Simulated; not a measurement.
# Al$_{3}$Ni$_{2}$: single-point calculation

System: Al$_{3}$Ni$_{2}$ (P-3m1, 5 atoms in the cell).
Method: DFT PBE, scalar-relativistic, plane waves, PAW, spin-polarised.

The structure derives from a Materials Project entry. Figures and captions count atoms from 1; the log counts them from 0 in places.

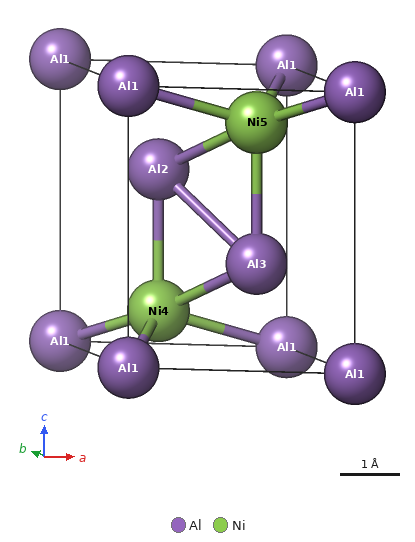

Figure 1. The structure as given in the input (ball-and-stick view of the cell of the calculation, seen slightly off an axis; atoms are numbered from 1 in the order of the input). An atom can appear more than once, as a periodic image.

### Results in brief

- outcome: converged
- space group (tolerance 0.01 Å): P-3m1 (164)
- electrons treated: 45
- free energy: −13294.9982 eV
- Fermi energy: 11.549 eV
- gap on the k-point mesh: none (metallic)
- net moment of the cell: 0.00 μB
- integrated absolute moment: 0.00 μB
- pressure: 4.24 GPa
- largest force (length of the vector): 0.082 eV/Å
- hardware: 2 threads of Intel Xeon @ 2.50GHz (Skylake/Cascade Lake), 189 GiB of memory available, shared host
- wall time: 8.2 s (CPU time 15 s)
- peak memory: 0.41 GiB

### Remarks

The program warns: some starting moments were not kept.

### Input
```yaml
crystal:
  lattice:
    - [3.9941957288, 0.0, 0.0]
    - [-1.9970978644, 3.4590749688, 0.0]
    - [0.0, 0.0, 4.880862]
  atoms:
    - { symbol: Al, position: [0.0, 0.0, 0.0] }
    - { symbol: Al, position: [0.33333333, 0.66666667, 0.648083] }
    - { symbol: Al, position: [0.66666667, 0.33333333, 0.351917] }
    - { symbol: Ni, position: [0.33333333, 0.66666667, 0.146572], spin: 2.0 }
    - { symbol: Ni, position: [0.66666667, 0.33333333, 0.853428], spin: 2.0 }
basis:
  ecutwfc: 420
kpoints:
  mp_grid: { grid: [6, 6, 4] }
hamiltonian:
  xc: pbe
scf:
  occupations: { method: gaussian, width: 0.1 }
  lower_state_search: "off"
output:
  forces: true
  stress: true
  eigenvalues: true
  populations: true
magnetization:
  spin_polarized: true
```

Run as:
```bash
dft run input.yaml --threads 2 --pin off --max-ram 5120MiB --backend cpu --events-out ev --progress --plain --runs-dir out
```

### Output
```
Engine: dft, x86_64-unknown-linux-gnu
Pseudopotentials: kind: paw
Pseudopotential: Al, paw, valence charge 3, recommended cutoff 420 eV (normal), Al.paw
Pseudopotential: Ni, paw, valence charge 18, recommended cutoff 420 eV (normal), Ni.paw
Functional definition: PBE
  parameter kappa = 0.804
  parameter beta = 0.06672455060314922
  exchange = pbe_x(kappa = kappa, mu = beta*pi^2/3)
  correlation = pbe_c(beta = beta)
Crystal: 5 atoms, lattice volume = 67.435 Å³
Basis set: ecut = 420 eV, 1337 PW (Γ), exchange–correlation on 54×54×72 points (8 copies of the dense FFT grid, shifted against one another)
Bands: 30, of which v1, the nominal top of the filled ones, is band 23 counted from 1 (22 counted from 0)
Symmetry: 12 space group operations
Space group: P-3m1 (ITA 164), of the structure as read, at distance tolerance 4.1e-5 Å
Magnetic group: BNS 164.85 (UNI 1315), of the structure as read, at distance tolerance 4.1e-5 Å
k-points: 24 of 144
Non-local potential: Al, projectors of the file, l = 0: 2, l = 1: 2, l = 2: 1
Non-local potential: Ni, projectors of the file, l = 0: 3, l = 1: 2, l = 2: 3, l = 3: 1
PAW form: soft (Blöchl's): semilocal exchange-correlation on the pseudo side does not see the compensation charge
PAW one-centre angular grid: Al, 110 points (default); XC on 64 Gauss nodes
PAW one-centre angular grid: Ni, 590 points (default); XC on 64 Gauss nodes
Initial density: superposition of atomic densities (chi_scale 0.1, normalization cell)
Starting moments: Σ|m| = 4 μB on 2 of 5 sites
Initial wavefunctions: pseudopotential atomic-orbital guess
Functional: x = pbe(κ = 0.804, μ = 0.2195149727645171), c = pbe(β = 0.06672455060314922)
SCF iter   1: F=—  HF=-13295.394923 eV  |F-HF|=—  |Δ(HF+E_count)|=         —  Δρ=1.84e-1 (↑8.19e-2 ↓1.84e-1)  dr2=1.02e1  dr2_m=1.06e1  M=0.324 μB ∫|m|=0.956 μB  β_m=0.30  ethr=3.10e-3  ⟨swp⟩=6.5  Hψ=6411  notcnv=0
preconditioner: auto → Kerker (q_TF=auto, 2.550 Å⁻¹)  [metal: Δε(μ)=0.013 eV  Ē_g=8.519 eV  σ=0.100 eV  W_gap=0.07  n_scr=20 (ndim 8)  ℏωp=24.4 eV  f_vac=0.000  D(μ)=1.93/eV (n_scr^D=20)]
spin=Collinear: Kerker preconditioning applied to the charge; magnetization (m = ρ↑ − ρ↓) channel mixes plain (no charge-response kernel on spin).
SCF iter   2: F=—  HF=-13294.502061 eV  |F-HF|=—  |Δ(HF+E_count)|=   8.93e-1  Δρ=1.36e-1 (↑1.36e-1 ↓1.04e-1)  dr2=1.73e0  dr2_m=8.68e0  M=0.557 μB ∫|m|=1.333 μB  β_m=0.30  ethr=3.10e-3  ⟨swp⟩=3.4  Hψ=3069  notcnv=0  defer=119
Mixer restart at iter 2: flushing history
spin-set hold released at iteration 2 (the charge has settled, or the pull on large starting moments outlasts its swing): the magnetisation degrees of freedom join the quasi-Newton model from the next iteration; the mixer history was flushed
SCF iter   3: F=—  HF=-13294.740314 eV  |F-HF|=—  |Δ(HF+E_count)|=   2.38e-1  Δρ=1.10e-1 (↑8.42e-2 ↓1.10e-1)  dr2=2.08e0  dr2_m=5.73e0  M=0.327 μB ∫|m|=1.002 μB  β_m=0.65  ethr=3.10e-3  ⟨swp⟩=2.4  Hψ=2508  notcnv=0  defer=124
SCF iter   4: F=—  HF=-13296.431687 eV  |F-HF|=—  |Δ(HF+E_count)|=    1.69e0  Δρ=1.18e-1 (↑1.18e-1 ↓5.65e-2)  dr2=1.21e1  dr2_m=6.17e-1  M=0.203 μB ∫|m|=0.617 μB  β_m=0.59  ethr=3.10e-3  ⟨swp⟩=4.3  Hψ=3164  notcnv=0  defer=124
SCF iter   5: F=—  HF=-13295.001272 eV  |F-HF|=—  |Δ(HF+E_count)|=    1.43e0  Δρ=1.28e-2 (↑6.43e-3 ↓1.28e-2)  dr2=1.29e-1  dr2_m=1.74e-2  M=-0.040 μB ∫|m|=0.065 μB  β_m=0.79  ethr=3.10e-3  ⟨swp⟩=2.5  Hψ=3115  notcnv=0  defer=117
SCF iter   6: F=—  HF=-13295.000270 eV  |F-HF|=—  |Δ(HF+E_count)|=   1.00e-3  Δρ=3.44e-3 (↑3.44e-3 ↓1.27e-3)  dr2=1.46e-2  dr2_m=1.23e-3  M=-0.006 μB ∫|m|=0.044 μB  β_m=0.90  ethr=2.87e-4  ⟨swp⟩=2.0  Hψ=1769  notcnv=0  defer=111
SCF iter   7: F=—  HF=-13294.998490 eV  |F-HF|=—  |Δ(HF+E_count)|=   1.78e-3  Δρ=1.64e-3 (↑1.64e-3 ↓1.18e-3)  dr2=4.25e-3  dr2_m=3.53e-5  M=-0.000 μB ∫|m|=0.004 μB  β_m=0.95  ethr=3.24e-5  ⟨swp⟩=2.2  Hψ=2011  notcnv=0  defer=111
SCF iter   8: F=—  HF=-13294.998277 eV  |F-HF|=—  |Δ(HF+E_count)|=   2.13e-4  Δρ=4.26e-4 (↑2.27e-4 ↓4.26e-4)  dr2=2.81e-4  dr2_m=9.18e-6  M=0.001 μB ∫|m|=0.001 μB  β_m=0.95  ethr=9.44e-6  ⟨swp⟩=1.1  Hψ=1406  notcnv=0  defer=111
SCF iter   9: F=—  HF=-13294.998272 eV  |F-HF|=—  |Δ(HF+E_count)|=   5.59e-6  Δρ=2.17e-4 (↑2.17e-4 ↓1.99e-4)  dr2=7.96e-5  dr2_m=1.92e-7  M=0.000 μB ∫|m|=0.001 μB  β_m=0.98  ethr=6.25e-7  ⟨swp⟩=2.0  Hψ=1788  notcnv=0  defer=111
SCF iter  10: F=—  HF=-13294.998236 eV  |F-HF|=—  |Δ(HF+E_count)|=   3.60e-5  Δρ=7.29e-5 (↑3.75e-5 ↓7.29e-5)  dr2=5.38e-6  dr2_m=2.19e-7  M=0.000 μB ∫|m|=0.000 μB  β_m=0.79  ethr=1.77e-7  ⟨swp⟩=1.0  Hψ=1391  notcnv=0  defer=111
iter 11 did not close the SCF: its close was put off for a magnetic moment that had not settled (scf_convergence_deferred on its scf_iter line)
SCF iter  11: F=-13294.998235 eV  HF=-13294.998235 eV  |F-HF|=1.44e-8  |Δ(HF+E_count)|=   8.76e-7  Δρ=1.34e-5 (↑1.34e-5 ↓9.12e-6)  dr2=4.33e-8  dr2_m=6.93e-8  M=-0.000 μB ∫|m|=0.000 μB  β_m=0.90  ethr=2.22e-10  ⟨swp⟩=9.8  Hψ=7557  notcnv=0
iter 12 did not close the SCF: its close was put off for a magnetic moment that had not settled (scf_convergence_deferred on its scf_iter line)
SCF iter  12: F=-13294.998235 eV  HF=-13294.998235 eV  |F-HF|=1.51e-9  |Δ(HF+E_count)|=   1.86e-9  Δρ=1.17e-6 (↑1.17e-6 ↓9.67e-7)  dr2=2.87e-9  dr2_m=9.51e-11  M=-0.000 μB ∫|m|=0.000 μB  β_m=0.95  ethr=9.62e-11  ⟨swp⟩=2.0  Hψ=4287  notcnv=0
SCF iter  13: F=-13294.998235 eV  HF=-13294.998235 eV  |F-HF|=6.18e-11  |Δ(HF+E_count)|=  6.73e-10  Δρ=2.56e-7 (↑1.84e-7 ↓2.56e-7)  dr2=1.36e-10  dr2_m=5.76e-12  M=-0.000 μB ∫|m|=0.000 μB  ethr=6.38e-12  ⟨swp⟩=1.6  Hψ=3609  notcnv=0
WARN: the starting moments were not kept: the SCF closed with an absolute magnetisation of 2.8e-6 μB, where they sum to 4 μB in size (2 sites). That is at most 0.1 of that sum. Measured as dr2_m measures the in/out step, that magnetisation stands 1.7e-12 eV from none, at or under the dr2_threshold of 1.0e-7 eV: it is no larger than a step whose dr2_m would equal this threshold. The system may hold no moment; this SCF shows only that its start led to no more than that. To try another start: raise the starting moments (crystal.atoms[].spin, magnetization.per_species, magnetization.initial_magnetization, or on a non-collinear deck that types none of these the spinor_matrix: blocks that start its atoms; where the total moment is fixed, keep their sum and leave initial_magnetization as it is; typed ones take the place of any that the run laid by itself, positive ones on a crystal's lanthanoids without a Hubbard term where scf.initial_density.shell_occupations: [] is typed) or, if the notice of its spin-set hold's release reads "site moments contracting" or "site moments show no strong build", lengthen the hold (scf.mixing.spin_hold: { on: { confirm: 4 } }). Each may lead to a state that holds a moment. A second SCF, from the converged charge density, with the starting moments and any scf.initial_density.shell_occupations laid on it anew, would have followed, and was not run: the deck does not ask for one (magnetization.retry_lost_moments is false, the default). To let it run, set magnetization.retry_lost_moments: true and run the deck again, where that key's refused combinations let it; where memory then withholds it, that run's warning says so.
SCF 1 converged in 13 iterations: F = -13294.998235 eV  dr2 = 1.36e-10
  greatest PAW one-centre occupation: 1.000 electrons in one spin orbital (limit 2), on the Ni atom at site 4 (counted from 0), in its partial waves of l = 1
```

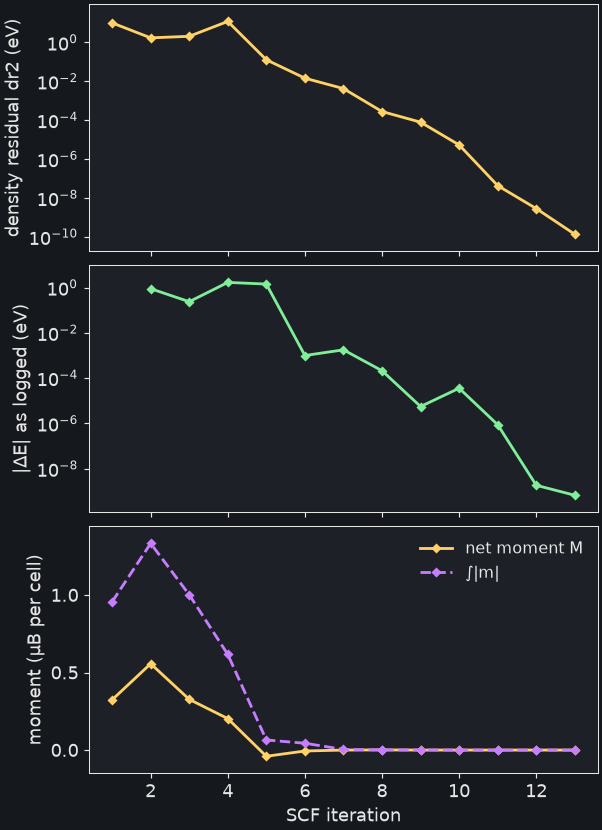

Figure 2. Convergence of the self-consistent field: density residual dr2, size of the energy change and magnetic moment against the SCF iteration. The residual comes down, with one marked jump up, by a factor of about 6, at step 4. The net moment goes from 0.3 to 0.0 μB per cell, and ∫|m| falls to zero.

```
SCF converged after 13 iterations
Magnetization: -0.0000 μB (22.5000 up, 22.5000 down)
Absolute magnetization: 0.0000 μB (∫|ρ↑−ρ↓|, with the PAW one-centre terms)
Spin contamination: 0.0000 ħ² per cell (⟨S²⟩ above its minimum at these occupations)
Per-site moments (μB) at R_I (Å): [(1.7607559794193063e-8, 0.9959684480688373), (-1.1778985558363818e-7, 1.0036356072261752), (-1.1778985590181479e-7, 1.0036356072261752), (3.0636315002720743e-7, 0.9959684480688373), (3.063631503003804e-7, 0.9959684480688373)]
Free energy (F): -13294.998235 eV
Harris-Foulkes:  -13294.998235 eV  (|F-HF|=6.18e-11)
Internal energy: -13294.993283 eV  (E = F + TS)
E sigma→0 (E₀):  -13294.995759 eV
Entropy (-TS):   -0.004951 eV (-0.990 meV/atom)
Fermi energy:    11.548768 eV
--- Per-component energies (eV) ---
  E_band       = -758.521248
  E_kinetic    = 644.768194
  E_local      = -10235.524590  (includes V_loc(G=0)·N_el)
  E_nonlocal   = 1299.503047
  E_hartree    = 4454.191481
  E_xc         = -293.220033
  E_vxc        = -311.441174  (∫ρ·V_xc dr)
  E_paw        = -4662.966096  (= ΣΔE_a)
  E_vpaw       = -1064.209909  (= ΣTr[D̂ρ^β])
  E_aug_tail   = 0.001049  (compensation charges beyond the density's cutoff)
  E_ewald      = -4501.746336
  E_smearing   = -0.004951  (= −TS)
  E_closure    = -0.000000  (closes the sum)
  Σ components = -13294.998235   (vs F -13294.998235, Δ=0.00e0)
--- Forces (eV/Å), atoms counted from 1 ---
  atom   1  Al    -0.00000000     0.00000000     0.00000000
  atom   2  Al    -0.00000000     0.00000000    -0.08238779
  atom   3  Al     0.00000000    -0.00000000     0.08238779
  atom   4  Ni     0.00000000    -0.00000000     0.08064973
  atom   5  Ni    -0.00000000     0.00000000    -0.08064973
  max |Σ_I F_I| component: 4.63e-18 eV/Å
--- Stress (GPa, compression-positive) ---
        5.300156      -0.000000       0.000000
       -0.000000       5.300156       0.000000
        0.000000       0.000000       2.111628
  P = ⅓ Tr σ = 4.2373 GPa (42.373 kbar)
--- Band table (eV; the first three rows and the last of 48) ---
  k-point 0 ↑: bands = ["-91.9704", "-91.9653", "-52.4135", "-52.3987", "-52.3640", "-52.3640", "-52.3432", "-52.3432", "0.8140", "6.1270", "6.5174", "7.8362", "7.8362", "8.4227", "8.4227", "9.2987", "9.2987", "9.6699", "9.7588", "9.7588", "10.1163", "12.7038", "12.7038", "14.6022", "14.6022", "15.8272", "16.1710", "18.3166", "18.3166", "18.3523"]
  k-point 1 ↑: bands = ["-91.9704", "-91.9653", "-52.4135", "-52.3989", "-52.3640", "-52.3640", "-52.3432", "-52.3432", "1.1885", "4.2800", "7.5375", "7.7905", "7.7905", "8.3747", "8.3747", "9.4110", "9.4110", "9.4340", "9.7655", "9.7655", "11.8936", "13.1108", "13.1108", "14.7302", "14.7302", "15.8311", "16.2864", "16.5191", "16.5191", "17.1622"]
  k-point 2 ↑: bands = ["-91.9704", "-91.9653", "-52.4135", "-52.3990", "-52.3640", "-52.3640", "-52.3432", "-52.3432", "1.9762", "2.8444", "7.7491", "7.7491", "7.8158", "8.3276", "8.3276", "9.3995", "9.6367", "9.6367", "9.6502", "9.6502", "14.1482", "14.1482", "14.2886", "14.2886", "14.6211", "15.5816", "15.8062", "15.8062", "15.9779", "15.9779"]
  k-point 23 ↓: bands = ["-91.9678", "-91.9678", "-52.4087", "-52.4087", "-52.3673", "-52.3513", "-52.3513", "-52.3403", "5.5617", "5.7663", "5.7663", "6.2078", "6.2078", "7.0080", "8.7299", "8.7299", "8.8281", "9.4602", "9.6121", "9.6121", "9.7727", "10.0396", "10.0396", "11.2957", "17.2668", "18.1256", "18.1256", "19.3250", "19.3250", "19.9375"]
--- Löwdin populations: 5 sites ---
  site symbol       q [e]    m [muB]
     0     Al      3.2058     0.0000
     1     Al      3.1691    -0.0000
     2     Al      3.1691    -0.0000
     3     Ni     17.5382     0.0000
     4     Ni     17.5382     0.0000
  spilling = 0.008434 (of n_electrons = 45.000000)
```

### File populations.tsv
```
# site	symbol	l	j	q_up	q_dn
# orbitals = lowdin
# n_electrons = 45.000000
# spilling = 0.008434
0	Al	0_3S	-	0.474844	0.474844
0	Al	1_3P	-	1.128061	1.128061
1	Al	0_3S	-	0.442779	0.442779
1	Al	1_3P	-	1.141776	1.141776
2	Al	0_3S	-	0.442779	0.442779
2	Al	1_3P	-	1.141776	1.141776
3	Ni	0_3S	-	0.989515	0.989515
3	Ni	0_4S	-	0.279641	0.279641
3	Ni	1_3P	-	2.996549	2.996549
3	Ni	2_3D	-	4.503402	4.503402
4	Ni	0_3S	-	0.989515	0.989515
4	Ni	0_4S	-	0.279641	0.279641
4	Ni	1_3P	-	2.996549	2.996549
4	Ni	2_3D	-	4.503402	4.503402
```

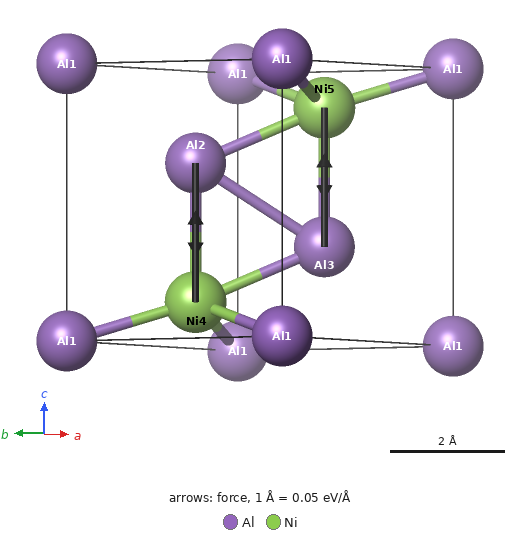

Figure 3. Forces on the atoms as black arrows (ball-and-stick view of the cell of the calculation, seen at an oblique angle; atoms are numbered from 1 in the order of the input). The largest act on Al2, Al3 (0.08 eV/Å); Ni4, Ni5 (0.08 eV/Å). The geometry is not a stationary point of this energy.
